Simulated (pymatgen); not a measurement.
# Al₇CoCu₂ seen with X-rays and with neutrons

Al₇CoCu₂ in the tetragonal space group P4/mnc, a = 6.248 Å and c = 14.599 Å (computed by DFT). The two patterns below are simulations from the same structure, for Cu Kα₁ radiation (1.5406 Å) and neutrons of 1 Å (without magnetic scattering). The axis d doesn’t depend on the wavelength, so lines of the same planes stand at the same place.

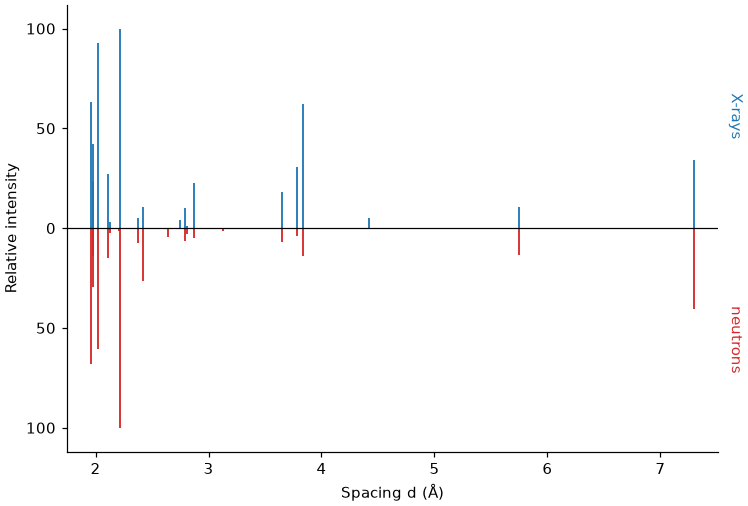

(214), at d = 2.219 Å, is the strongest line with both in the range shown. (103) goes from 62 % with X-rays to 14 % with neutrons. X-rays scatter from electrons, so Cu with 29 of them outweighs Al with 13, and the atoms' scattering falls off towards small d. Neutrons scatter from nuclei, without such a fall-off, and with scattering lengths that have nothing to do with the number of electrons: 7.7 fm for Cu, 2.5 fm for Co and 3.4 fm for Al. The X-ray pattern was computed with the atoms at rest, the neutron pattern with B factors of 0.7 to 1.0 Å². Both patterns are scaled to their strongest line in the range shown; lines under about 1 % are missing. Whether Al₇CoCu₂ takes this structure at room conditions isn't tested here.

Run times and hardware (pymatgen, Al7CoCu2), all on 1 thread of Arm Neoverse N1, shared host:

| run | wall time |
| --- | --- |
| X-ray powder pattern | 2.8 s |
| neutron powder pattern | 2.6 s |
